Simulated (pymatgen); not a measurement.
# Diffraction lines of Bi₂Te₃

Tellurobismuthite (Bi₂Te₃) (space group R3̄m, No. 166), with a = 4.386 Å and c = 30.497 Å. This is a computed pattern, not a measured one: kinematic neutron intensities for neutrons of 2.0775 Å from 5° to 80°, with the atoms at rest, nuclear scattering alone. Lines under 0.5 % of the strongest are left out.

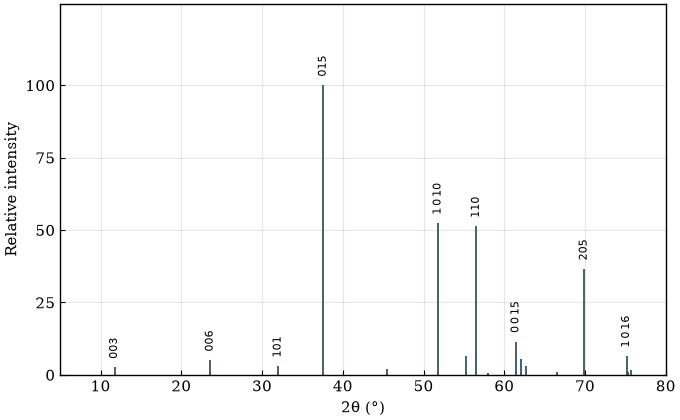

The strongest line is (015) at 2θ = 37.59°, which by Bragg's law belongs to a spacing of 3.224 Å. The next strongest, (1 0 10) at 51.80°, reaches 52 % of it. The first line, (003) at 11.73°, comes from the widest-spaced planes that reflect noticeably, 10.166 Å apart. The lines (006) and (0 0 15) are orders of reflection by the same planes, stacked along the long c axis.

The nine strongest lines:

| 2θ (°) | d (Å) | hkl | planes | relative intensity |
| --- | --- | --- | --- | --- |
| 23.59 | 5.083 | 006 | 2 | 5 |
| 37.59 | 3.224 | 015 | 6 | 100 |
| 51.80 | 2.378 | 1 0 10 | 6 | 52 |
| 55.27 | 2.239 | 0 1 11 | 6 | 6 |
| 56.55 | 2.193 | 110 | 6 | 51 |
| 61.45 | 2.033 | 0 0 15 | 2 | 11 |
| 62.11 | 2.014 | 116 | 12 | 5 |
| 69.90 | 1.813 | 205 | 6 | 37 |
| 75.14 | 1.704 | 1 0 16 | 6 | 6 |

Measured cost: 2.6 s on 1 thread of Intel Xeon 6975P-C (Granite Rapids), shared host (pymatgen, neutron powder pattern, Bi2Te3).
